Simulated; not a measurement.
# Hf2Mo3: what a guessed cell relaxes into, part 2 of 4

Aim: relax a trial structure of Hf2Mo3 and see where it ends.

DFT PBE, scalar-relativistic, plane waves, PAW. The steps go on from the part before.

**3. Coarse relaxation**

Contents of input.yaml:

```yaml
crystal:
  lattice:
    - [4.34534538, 0.0, 0.0]
    - [-2.17267269, 3.76317949, 0.0]
    - [0.0, 0.0, 5.54142312]
  atoms:
    - { symbol: Hf, position: [0.33333333, 0.66666667, 0.19910987] }
    - { symbol: Hf, position: [0.66666667, 0.33333333, 0.80089013] }
    - { symbol: Mo, position: [0.33333333, 0.66666667, 0.67363966] }
    - { symbol: Mo, position: [0.66666667, 0.33333333, 0.32636034] }
    - { symbol: Mo, position: [0.0, 0.0, 0.0] }
basis:
  ecutwfc: 420
kpoints:
  mp_grid: { grid: [6, 6, 4] }
hamiltonian:
  xc: pbe
scf:
  occupations: { method: gaussian, width: 0.1 }
  lower_state_search: "off"
output:
  forces: true
  stress: true
  eigenvalues: true
relax:
  adjacent_minimum: "off"
  f_tol: 0.04
  max_steps: 70
  cell: { stress_tol: 0.4 }
```

The run is started by

```console
> dft run input.yaml --threads 1 --pin off --max-ram 2560MiB --backend cpu --events-out ev --progress --plain --runs-dir out
```

Log:

```text
Warning: RAYON_NUM_THREADS=1 ignored (pool sized by the plan → 1); use --threads N
Engine: dft, x86_64-unknown-linux-gnu
Pseudopotentials: kind: paw
Pseudopotential: Hf, paw, valence charge 26, recommended cutoff 420 eV (normal), Hf.paw
Pseudopotential: Mo, paw, valence charge 14, recommended cutoff 420 eV (normal), Mo.paw
Functional definition: PBE
  parameter kappa = 0.804
  parameter beta = 0.06672455060314922
  exchange = pbe_x(kappa = kappa, mu = beta*pi^2/3)
  correlation = pbe_c(beta = beta)
Crystal: 5 atoms, lattice volume = 90.615 Å³
Basis set: ecut = 420 eV, 1813 PW (Γ), exchange–correlation on 60×60×80 points (8 copies of the dense FFT grid, shifted against one another)
Bands: 57, of which v1, the nominal top of the filled ones, is band 47 counted from 1 (46 counted from 0)
Symmetry: 12 space group operations
Space group: P-3m1 (ITA 164), of the structure as read, at distance tolerance 4.5e-5 Å
k-points: 24 of 144
Non-local potential: Hf, projectors of the file, l = 0: 3, l = 1: 2, l = 2: 2, l = 3: 3
Non-local potential: Mo, projectors of the file, l = 0: 3, l = 1: 2, l = 2: 2, l = 3: 1
PAW form: soft (Blöchl's): semilocal exchange-correlation on the pseudo side does not see the compensation charge
PAW one-centre angular grid: Hf, 590 points (default); XC on 64 Gauss nodes
PAW one-centre angular grid: Mo, 590 points (default); XC on 64 Gauss nodes
Initial density: superposition of atomic densities (neutral atoms: chi_scale 0, normalization atom), corrected by the library's trained network
Initial wavefunctions: pseudopotential atomic-orbital guess
Functional: x = pbe(κ = 0.804, μ = 0.2195149727645171), c = pbe(β = 0.06672455060314922)
SCF iter   1: F=—  HF=-46305.948711 eV  |F-HF|=—  |Δ(HF+E_count)|=         —  Δρ=1.02e-2  dr2=2.39e-1  ethr=1.77e-3  ⟨swp⟩=5.2  Hψ=4382  notcnv=0  defer=10
preconditioner: auto → LDOS  [metal: Δε(μ)=0.007 eV  Ē_g=18.140 eV  σ=0.100 eV  W_gap=0.04  n_scr=22 (ndim 8)  ℏωp=35.8 eV  f_vac=0.011  D(μ)=4.67/eV (n_scr^D=40)  β→1.0]
SCF iter   2: F=—  HF=-46305.941553 eV  |F-HF|=—  |Δ(HF+E_count)|=   7.16e-3  Δρ=5.29e-3  dr2=8.68e-2  ethr=2.54e-4  ⟨swp⟩=2.0  Hψ=2049  notcnv=0  defer=77
SCF iter   3: F=—  HF=-46305.931741 eV  |F-HF|=—  |Δ(HF+E_count)|=   9.81e-3  Δρ=1.48e-3  dr2=5.75e-3  ethr=9.24e-5  ⟨swp⟩=2.0  Hψ=2239  notcnv=0  defer=77
SCF iter   4: F=—  HF=-46305.930716 eV  |F-HF|=—  |Δ(HF+E_count)|=   1.03e-3  Δρ=3.52e-4  dr2=1.46e-4  ethr=6.12e-6  ⟨swp⟩=2.0  Hψ=2085  notcnv=0  defer=77
SCF iter   5: F=—  HF=-46305.930714 eV  |F-HF|=—  |Δ(HF+E_count)|=   1.75e-6  Δρ=6.54e-5  dr2=2.27e-6  ethr=1.55e-7  ⟨swp⟩=2.2  Hψ=1620  notcnv=0  defer=77
SCF iter   6: F=—  HF=-46305.930718 eV  |F-HF|=—  |Δ(HF+E_count)|=   4.08e-6  Δρ=2.90e-5  dr2=6.33e-7  ethr=2.42e-9  ⟨swp⟩=2.0  Hψ=2460  notcnv=0  defer=76
SCF iter   7: F=-46305.930717 eV  HF=-46305.930717 eV  |F-HF|=3.48e-8  |Δ(HF+E_count)|=   5.16e-7  Δρ=1.06e-5  dr2=4.95e-8  ethr=1.06e-10  ⟨swp⟩=8.6  Hψ=6351  notcnv=0
SCF 1 converged in 7 iterations: F = -46305.930717 eV  dr2 = 4.95e-8
relax step   1: F+E_penalty+E_count = -46305.93071739 eV  Δ(F+E_penalty+E_count) = +0.000e0 eV  max|allowed force component| = 1.539e0 eV/Å  Δτ_max = 0.0000 Å  P = +14.921 GPa  Ω = 90.615 Å³  (7 SCF iters, dr2 threshold 1.00e-7 eV, accepted)
Crystal: 5 atoms, lattice volume = 103.079 Å³
Basis set: ecut = 420 eV, 2053 PW (Γ), exchange–correlation on 60×60×80 points (8 copies of the dense FFT grid, shifted against one another)
Initial density: handed on by an earlier stage of this run
Initial wavefunctions: those handed on with the density
SCF iter   1: F=—  HF=-46306.863782 eV  |F-HF|=—  |Δ(HF+E_count)|=         —  Δρ=3.45e-2  dr2=4.07e0  ethr=3.10e-3  ⟨swp⟩=9.0  Hψ=5890  notcnv=0
preconditioner: auto → LDOS  [metal: Δε(μ)=0.020 eV  Ē_g=12.600 eV  σ=0.100 eV  W_gap=0.11  n_scr=22 (ndim 8)  ℏωp=29.7 eV  f_vac=0.026  D(μ)=9.22/eV (n_scr^D=108)  β→1.0]
SCF iter   2: F=—  HF=-46306.593080 eV  |F-HF|=—  |Δ(HF+E_count)|=   2.71e-1  Δρ=1.72e-2  dr2=7.36e-1  ethr=3.10e-3  ⟨swp⟩=3.1  Hψ=2387  notcnv=0  defer=74
SCF iter   3: F=—  HF=-46306.463513 eV  |F-HF|=—  |Δ(HF+E_count)|=   1.30e-1  Δρ=5.55e-3  dr2=7.18e-2  ethr=7.83e-4  ⟨swp⟩=3.0  Hψ=2375  notcnv=0  defer=74
SCF iter   4: F=—  HF=-46306.449937 eV  |F-HF|=—  |Δ(HF+E_count)|=   1.36e-2  Δρ=1.71e-3  dr2=4.61e-3  ethr=7.64e-5  ⟨swp⟩=2.0  Hψ=2165  notcnv=0  defer=74
SCF iter   5: F=—  HF=-46306.449987 eV  |F-HF|=—  |Δ(HF+E_count)|=   5.00e-5  Δρ=5.18e-4  dr2=2.79e-4  ethr=4.90e-6  ⟨swp⟩=2.0  Hψ=2413  notcnv=0  defer=74
SCF iter   6: F=—  HF=-46306.450015 eV  |F-HF|=—  |Δ(HF+E_count)|=   2.79e-5  Δρ=1.80e-4  dr2=3.57e-5  ethr=2.97e-7  ⟨swp⟩=2.0  Hψ=2489  notcnv=0  defer=74
SCF iter   7: F=—  HF=-46306.450006 eV  |F-HF|=—  |Δ(HF+E_count)|=   8.89e-6  Δρ=7.35e-5  dr2=9.41e-6  ethr=3.80e-8  ⟨swp⟩=2.0  Hψ=2388  notcnv=0  defer=74
SCF iter   8: F=—  HF=-46306.450006 eV  |F-HF|=—  |Δ(HF+E_count)|=   4.89e-8  Δρ=2.24e-5  dr2=8.57e-7  ethr=1.00e-8  ⟨swp⟩=2.8  Hψ=2110  notcnv=0  defer=74
SCF iter   9: F=-46306.450006 eV  HF=-46306.450006 eV  |F-HF|=1.33e-8  |Δ(HF+E_count)|=   2.11e-8  Δρ=4.29e-6  dr2=2.17e-8  ethr=5.32e-10  ⟨swp⟩=10.2  Hψ=6107  notcnv=0
SCF 2 converged in 9 iterations: F = -46306.450006 eV  dr2 = 2.17e-8
relax step   2: F+E_penalty+E_count = -46306.45000562 eV  Δ(F+E_penalty+E_count) = -5.193e-1 eV  max|allowed force component| = 4.030e-1 eV/Å  Δτ_max = 0.1253 Å  P = -3.789 GPa  Ω = 103.079 Å³  energy of the carried Pulay correction = -4.134e-3 eV  (9 SCF iters, dr2 threshold 5.00e-7 eV, accepted)
Crystal: 5 atoms, lattice volume = 99.940 Å³
Basis set: ecut = 420 eV, 1945 PW (Γ), exchange–correlation on 60×60×80 points (8 copies of the dense FFT grid, shifted against one another)
iter 1 solved again at ethr=9.21e-4 eV; its pass at ethr=3.10e-3 eV (dr2=8.66e-1 eV) is discarded
SCF iter   1: F=—  HF=-46306.642607 eV  |F-HF|=—  |Δ(HF+E_count)|=         —  Δρ=1.60e-2  dr2=8.60e-1  ethr=9.21e-4  ⟨swp⟩=1.0  Hψ=6095  notcnv=0
preconditioner: auto → LDOS  [metal: Δε(μ)=0.038 eV  Ē_g=12.892 eV  σ=0.100 eV  W_gap=0.21  n_scr=22 (ndim 8)  ℏωp=30.2 eV  f_vac=0.016  D(μ)=7.34/eV (n_scr^D=84)  β→1.0]
SCF iter   2: F=—  HF=-46306.607227 eV  |F-HF|=—  |Δ(HF+E_count)|=   3.54e-2  Δρ=9.85e-3  dr2=3.00e-1  ethr=9.15e-4  ⟨swp⟩=3.4  Hψ=2390  notcnv=0
SCF iter   3: F=—  HF=-46306.550832 eV  |F-HF|=—  |Δ(HF+E_count)|=   5.64e-2  Δρ=2.06e-3  dr2=7.43e-3  ethr=3.19e-4  ⟨swp⟩=2.8  Hψ=2282  notcnv=0  defer=52
SCF iter   4: F=—  HF=-46306.550627 eV  |F-HF|=—  |Δ(HF+E_count)|=   2.06e-4  Δρ=8.80e-4  dr2=1.20e-3  ethr=7.90e-6  ⟨swp⟩=2.1  Hψ=2203  notcnv=0  defer=52
SCF iter   5: F=—  HF=-46306.550517 eV  |F-HF|=—  |Δ(HF+E_count)|=   1.10e-4  Δρ=3.44e-4  dr2=6.21e-5  ethr=1.27e-6  ⟨swp⟩=2.0  Hψ=2286  notcnv=0  defer=52
SCF iter   6: F=—  HF=-46306.550492 eV  |F-HF|=—  |Δ(HF+E_count)|=   2.48e-5  Δρ=1.15e-4  dr2=8.19e-6  ethr=6.60e-8  ⟨swp⟩=2.0  Hψ=2431  notcnv=0  defer=52
SCF iter   7: F=-46306.550495 eV  HF=-46306.550495 eV  |F-HF|=6.56e-8  |Δ(HF+E_count)|=   3.34e-6  Δρ=2.48e-5  dr2=4.47e-7  ethr=5.32e-10  ⟨swp⟩=8.5  Hψ=7271  notcnv=0
SCF 3 converged in 7 iterations: F = -46306.550495 eV  dr2 = 4.47e-7
relax step   3: F+E_penalty+E_count = -46306.55049513 eV  Δ(F+E_penalty+E_count) = -1.005e-1 eV  max|allowed force component| = 5.336e-1 eV/Å  Δτ_max = 0.0654 Å  P = -0.126 GPa  Ω = 99.940 Å³  energy of the carried Pulay correction = -3.144e-3 eV  (7 SCF iters, dr2 threshold 5.00e-7 eV, accepted)
[... 13 lines left out ...]
relax step   4: F+E_penalty+E_count = -46306.65772004 eV  Δ(F+E_penalty+E_count) = -1.072e-1 eV  max|allowed force component| = 5.532e-1 eV/Å  Δτ_max = 0.1580 Å  P = +4.535 GPa  Ω = 96.751 Å³  energy of the carried Pulay correction = -2.104e-3 eV  (8 SCF iters, dr2 threshold 5.00e-7 eV, accepted)
[... 14 lines left out ...]
relax step   5: F+E_penalty+E_count = -46306.60546634 eV  Δ(F+E_penalty+E_count) = +5.225e-2 eV  max|allowed force component| = 1.028e0 eV/Å  Δτ_max = 0.1955 Å  P = +7.545 GPa  Ω = 96.060 Å³  energy of the carried Pulay correction = -1.874e-3 eV  (8 SCF iters, dr2 threshold 5.00e-7 eV, rejected (line search))
[... 13 lines left out ...]
relax step   6: F+E_penalty+E_count = -46306.77156733 eV  Δ(F+E_penalty+E_count) = -1.138e-1 eV  max|allowed force component| = 1.659e-1 eV/Å  Δτ_max = 0.0766 Å  P = +0.577 GPa  Ω = 99.493 Å³  energy of the carried Pulay correction = -3.000e-3 eV  (9 SCF iters, accepted)
[... 14 lines left out ...]
relax step   7: F+E_penalty+E_count = -46306.79396497 eV  Δ(F+E_penalty+E_count) = -2.240e-2 eV  max|allowed force component| = 3.590e-2 eV/Å  Δτ_max = 0.0380 Å  P = +0.438 GPa  Ω = 99.790 Å³  energy of the carried Pulay correction = -3.096e-3 eV  (8 SCF iters, dr2 threshold 5.00e-7 eV, accepted)
[... 9 lines left out ...]
relax step   8: F+E_penalty+E_count = -46306.79422983 eV  Δ(F+E_penalty+E_count) = -2.649e-4 eV  max|allowed force component| = 4.124e-2 eV/Å  Δτ_max = 0.0071 Å  P = -0.289 GPa  Ω = 100.383 Å³  energy of the carried Pulay correction = -3.286e-3 eV  (5 SCF iters, dr2 threshold 5.00e-7 eV, accepted)
[... 10 lines left out ...]
relax step   9: F+E_penalty+E_count = -46306.79469249 eV  Δ(F+E_penalty+E_count) = -4.627e-4 eV  max|allowed force component| = 3.548e-3 eV/Å  Δτ_max = 0.0041 Å  P = -0.003 GPa  Ω = 100.160 Å³  energy of the carried Pulay correction = -3.214e-3 eV  (6 SCF iters, dr2 threshold 1.06e-7 eV, accepted)
Initial wavefunctions: pseudopotential atomic-orbital guess (no wavefunctions were taken with the density)
iter 1 solved again at ethr=1.65e-7 eV; its pass at ethr=3.10e-3 eV (dr2=1.55e-4 eV) is discarded
SCF iter   1: F=—  HF=-46306.797860 eV  |F-HF|=—  |Δ(HF+E_count)|=         —  Δρ=2.24e-4  dr2=4.91e-6  ethr=1.65e-7  ⟨swp⟩=3.8  Hψ=7814  notcnv=0
preconditioner: auto → Kerker (q_TF=auto, 2.700 Å⁻¹)  [metal: Δε(μ)=0.013 eV  Ē_g=12.848 eV  σ=0.100 eV  W_gap=0.08  n_scr=34 (ndim 8)  ℏωp=30.1 eV  f_vac=0.010  D(μ)=5.91/eV (n_scr^D=54)]
SCF iter   2: F=—  HF=-46306.797881 eV  |F-HF|=—  |Δ(HF+E_count)|=   2.07e-5  Δρ=1.18e-4  dr2=2.06e-6  ethr=5.22e-9  ⟨swp⟩=2.1  Hψ=2482  notcnv=0
SCF iter   3: F=—  HF=-46306.797896 eV  |F-HF|=—  |Δ(HF+E_count)|=   1.49e-5  Δρ=6.70e-5  dr2=5.14e-7  ethr=2.19e-9  ⟨swp⟩=2.3  Hψ=2155  notcnv=0
SCF iter   4: F=—  HF=-46306.797902 eV  |F-HF|=—  |Δ(HF+E_count)|=   5.71e-6  Δρ=2.75e-5  dr2=8.80e-8  ethr=5.47e-10  ⟨swp⟩=2.6  Hψ=2404  notcnv=0
SCF iter   5: F=—  HF=-46306.797903 eV  |F-HF|=—  |Δ(HF+E_count)|=   1.13e-6  Δρ=5.99e-6  dr2=4.16e-9  ethr=9.36e-11  ⟨swp⟩=2.0  Hψ=2403  notcnv=0
SCF iter   6: F=-46306.797903 eV  HF=-46306.797903 eV  |F-HF|=7.35e-10  |Δ(HF+E_count)|=   5.28e-8  Δρ=7.03e-7  dr2=7.37e-11  ethr=3.40e-12  ⟨swp⟩=4.3  Hψ=4382  notcnv=0
SCF 10 converged in 6 iterations: F = -46306.797903 eV  dr2 = 7.37e-11
relax step  10: F+E_penalty+E_count = -46306.79790271 eV  Δ(F+E_penalty+E_count) = -3.210e-3 eV  max|allowed force component| = 3.655e-3 eV/Å  Δτ_max = 0.0000 Å  P = -0.003 GPa  Ω = 100.160 Å³  stress off target by 1.25e-2 GPa  SCF on the basis re-selected at this cell (its energy is not comparable with the rows above)  (6 SCF iters)
basis re-selected at this cell: Δ(F+E_penalty+E_count) = -3.210e-3 eV, ΔP = -0.000 GPa vs the last step (what re-selecting the basis moved, of the pressure what is left beyond the Pulay correction that the steps carried, after the strain that the cell walked since its last selection, with what the two solves' SCF thresholds leave and, on support functions, any second-order correction that the steps lacked; it is no measure of the basis error at this ecutwfc). This SCF's stress stands 1.25e-2 GPa from its target on what of the cell is left free (relax.cell.stress_tol is 4.00e-1 GPa) and its largest allowed force component is 3.66e-3 eV/Å (relax.f_tol is 4.00e-2 eV/Å): within both
SCF converged after 6 iterations
Free energy (F): -46306.797903 eV
Harris-Foulkes:  -46306.797903 eV  (|F-HF|=7.35e-10)
Internal energy: -46306.768342 eV  (E = F + TS)
E sigma→0 (E₀):  -46306.783122 eV
Entropy (-TS):   -0.029561 eV (-5.912 meV/atom)
Fermi energy:    17.866468 eV
--- Per-component energies (eV) ---
  E_band       = -262.426539
  E_kinetic    = 2177.852427
  E_local      = -14831.239818  (includes V_loc(G=0)·N_el)
  E_nonlocal   = -2051.958346
  E_hartree    = 6629.766452
  E_xc         = -1149.825075
  E_vxc        = -1218.097180  (∫ρ·V_xc dr)
  E_paw        = -23464.633500  (= ΣΔE_a)
  E_vpaw       = 2401.482925  (= ΣTr[D̂ρ^β])
  E_aug_tail   = 0.000117  (compensation charges beyond the density's cutoff)
  E_ewald      = -13616.730598
  E_smearing   = -0.029561  (= −TS)
  E_closure    = 0.000000  (closes the sum)
  Σ components = -46306.797903   (vs F -46306.797903, Δ=0.00e0)
--- Forces (eV/Å), atoms counted from 1 ---
  atom   1  Hf     0.00000000     0.00000000     0.00365535
  atom   2  Hf    -0.00000000    -0.00000000    -0.00365535
  atom   3  Mo    -0.00000000     0.00000000    -0.00316878
  atom   4  Mo     0.00000000    -0.00000000     0.00316878
  atom   5  Mo     0.00000000     0.00000000     0.00000000
  max |Σ_I F_I| component: 1.79e-17 eV/Å
--- Stress (GPa, compression-positive) ---
       -0.011491       0.000000       0.000000
        0.000000      -0.011491       0.000000
        0.000000       0.000000       0.012503
  P = ⅓ Tr σ = -0.0035 GPa (-0.035 kbar)
--- Band table (eV; the first three rows and the last of 24) ---
  k-point 0: bands = ["-43.1976", "-43.1308", "-42.6738", "-42.5978", "-42.2046", "-16.8660", "-16.8660", "-16.8213", "-16.7397", "-16.5789", "-16.5789", "-16.4430", "-16.4235", "-16.4235", "-12.0236", "-12.0236", "-11.9978", "-11.7758", "-11.7633", "-11.7633", "6.8669", "6.8743", "6.8743", "6.8755", "6.8755", "6.8777", "6.8777", "6.8806", "6.8888", "6.8888", "6.8907", "6.8937", "6.8942", "6.8942", "11.5102", "14.6281", "14.6281", "15.0214", "15.6447", "15.6788", "15.6788", "16.1154", "16.9175", "16.9175", "17.2440", "17.2440", "17.3079", "17.3079", "18.4017", "18.9844", "19.1441", "19.1441", "21.4670", "21.4670", "22.0401", "22.0401", "23.1898"]
  k-point 1: bands = ["-43.1921", "-43.1359", "-42.6745", "-42.5976", "-42.2046", "-16.8656", "-16.8656", "-16.8185", "-16.7275", "-16.5784", "-16.5784", "-16.4438", "-16.4242", "-16.4242", "-12.0278", "-12.0278", "-12.0017", "-11.8009", "-11.7595", "-11.7595", "6.8670", "6.8734", "6.8746", "6.8746", "6.8755", "6.8772", "6.8772", "6.8791", "6.8883", "6.8883", "6.8912", "6.8936", "6.8938", "6.8938", "11.8759", "14.6230", "14.8353", "14.8353", "15.5038", "15.8360", "15.8360", "16.5242", "16.5242", "16.5949", "16.9021", "16.9021", "17.4554", "17.4554", "18.5804", "18.8173", "19.5067", "19.5067", "21.0364", "21.0364", "22.0300", "22.0300", "23.1088"]
  k-point 2: bands = ["-43.1853", "-43.1423", "-42.6751", "-42.5975", "-42.2046", "-16.8651", "-16.8651", "-16.8153", "-16.7156", "-16.5780", "-16.5780", "-16.4447", "-16.4250", "-16.4250", "-12.0319", "-12.0319", "-12.0042", "-11.8272", "-11.7558", "-11.7558", "6.8669", "6.8721", "6.8751", "6.8751", "6.8755", "6.8763", "6.8763", "6.8772", "6.8880", "6.8880", "6.8917", "6.8932", "6.8932", "6.8936", "12.5075", "13.6695", "15.1904", "15.1904", "15.9358", "15.9358", "16.0516", "16.0516", "16.1041", "16.8767", "16.8767", "17.0370", "17.2760", "17.2760", "17.8998", "19.0835", "20.2661", "20.2661", "20.3052", "20.3052", "21.9666", "21.9666", "22.0836"]
  k-point 23: bands = ["-43.1503", "-43.1503", "-42.6408", "-42.6408", "-42.2250", "-16.9241", "-16.8930", "-16.8930", "-16.5992", "-16.5992", "-16.5400", "-16.4622", "-16.4276", "-16.4276", "-12.0609", "-11.9928", "-11.9928", "-11.7710", "-11.7710", "-11.7590", "6.8590", "6.8590", "6.8610", "6.8643", "6.8643", "6.8726", "6.8808", "6.8808", "6.8931", "6.8931", "6.8944", "6.8947", "6.8947", "6.8976", "14.8500", "14.8500", "15.5645", "15.5645", "15.7727", "15.8419", "16.1317", "16.2582", "16.2582", "16.9039", "16.9837", "16.9837", "17.6148", "17.8464", "17.8464", "18.1486", "19.0454", "19.0454", "19.9951", "20.9115", "20.9115", "21.1293", "21.6323"]
--- Relaxed structure (9 steps of the walk, 8 accepted, 1 SCFs on fresh bases) ---
  F+E_penalty+E_count = -46306.79790271 eV   max|allowed force component| = 3.655e-3 eV/Å   (the final SCF, on the basis selected at the relaxed cell)
  cell:  # Å, volume = 100.1596 Å³
    - [4.429093912659748, -7.403202100584978e-32, 2.6757913273939767e-17]
    - [-2.214546956329874, 3.8357078441103574, -1.3378956636969854e-17]
    - [3.412316081671725e-17, 8.949912812721137e-33, 5.8956535558593535]
  atoms:
    - { symbol: Hf, position: [0.3333333333333333, 0.6666666666666666, 0.15512776109622994] }
    - { symbol: Hf, position: [0.6666666666666666, 0.3333333333333333, 0.84487223890377] }
    - { symbol: Mo, position: [0.3333333333333333, 0.6666666666666666, 0.6127468492290243] }
    - { symbol: Mo, position: [0.6666666666666666, 0.3333333333333333, 0.3872531507709758] }
    - { symbol: Mo, position: [4.790945908525376e-34, 6.141391714734779e-35, 5.008745048804163e-19] }
```

Run time: 2.8 min. Hardware: 1 thread of Intel Xeon at 2.50GHz (Skylake/Cascade Lake), shared host; peak memory 0.47 GiB.

Relaxation path:

```
step  E - E(step 1) (eV/cell)  largest force component (eV/Å)  pressure (GPa)  volume (Å³)
   1                   0.0000                          1.5385           14.92        90.62
   2                  -0.5193                          0.4030           -3.79       103.08
   3                  -0.6198                          0.5336           -0.13        99.94
   4                  -0.7270                          0.5532            4.53        96.75
   5                  -0.6747                          1.0277            7.54        96.06
   6                  -0.8409                          0.1659            0.58        99.49
   7                  -0.8632                          0.0359            0.44        99.79
   8                  -0.8635                          0.0412           -0.29       100.38
   9                  -0.8640                          0.0035            0.00       100.16
  10                  -0.8672                          0.0037            0.00       100.16
```

Step 1 is the start. Step 10 repeats the geometry before it on a plane-wave basis chosen anew for that cell, so its energy need not be comparable with the rows above. Step 5 was tried and not accepted.

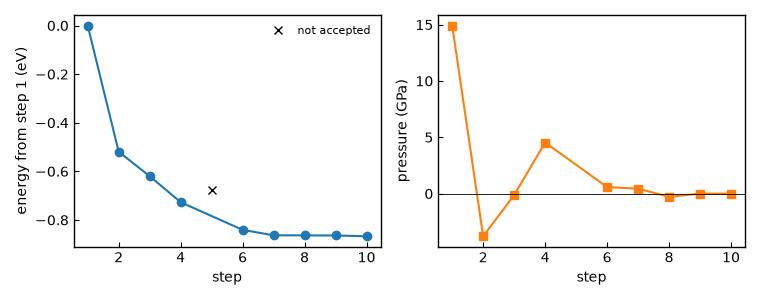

Energy and pressure along the relaxation.

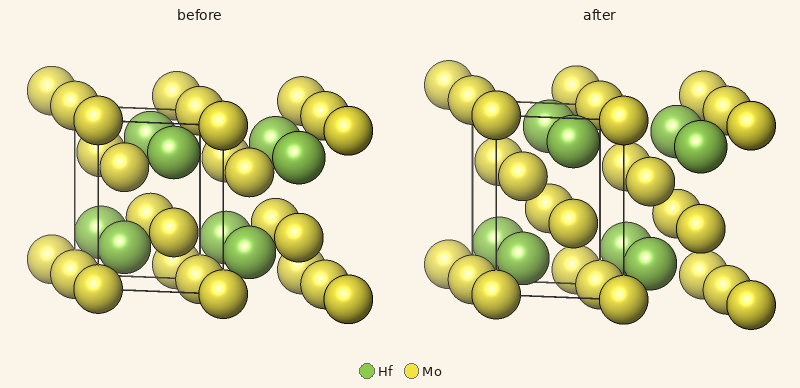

Before and after, at one scale.

|  | before | after | change |
| --- | --- | --- | --- |
| a (Å) | 4.345 | 4.429 | +1.9 % |
| b (Å) | 4.345 | 4.429 | +1.9 % |
| c (Å) | 5.541 | 5.896 | +6.4 % |
| volume (Å³/atom) | 18.12 | 20.03 | +10.5 % |
| shortest distance (Å) | 2.606 | 2.698 | +3.5 % |
| space group (0.01 Å) | P-3m1 | P-3m1 | same |

Forces and stress were held to the start's 12 operations: a distortion of lower symmetry was not tested.

[end of part 2 of 4]
